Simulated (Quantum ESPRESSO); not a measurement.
# Neighbours in YFe₂, shell by shell

YFe₂ (space group Fd3̄m, No. 227); a = 7.022 Å. This is the relaxed structure, by LDA in Quantum ESPRESSO.

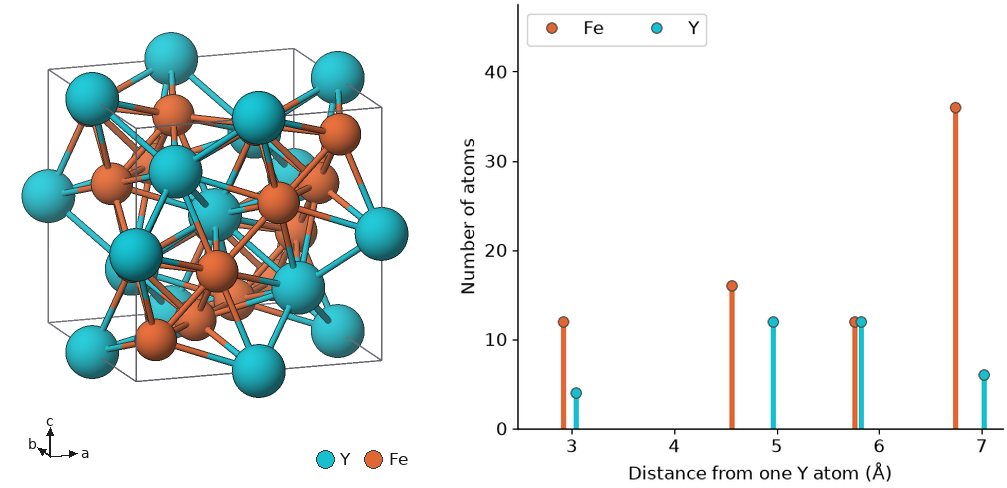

Counting outward from one Y, the atoms come in shells: 12 Fe at 2.91 Å, 4 Y at 3.04 Å, 16 Fe at 4.56 Å and 12 Y at 4.97 Å. A pair distribution function has its peaks at these distances, each broadened by the atoms' motion. The nearest other Y atoms lie 3.04 Å away, 1.04 times as far as the first shell.

```
distance (Å)  element  atoms
       2.911       Fe     12
       3.041        Y      4
       4.561       Fe     16
       4.965        Y     12
       5.756       Fe     12
       5.822        Y     12
       6.742       Fe     36
       7.022        Y      6
```

Measured cost: 11 min on 4 MPI ranks of AMD EPYC 9R14 (Zen 4), shared host (Quantum ESPRESSO's pw.x, cell relaxation, LDA, spin-polarised, YFe2, 6 atoms, k-mesh 8×8×8, cutoff 1224.5 eV).

[This study's Quantum ESPRESSO runs used version 7.5.]
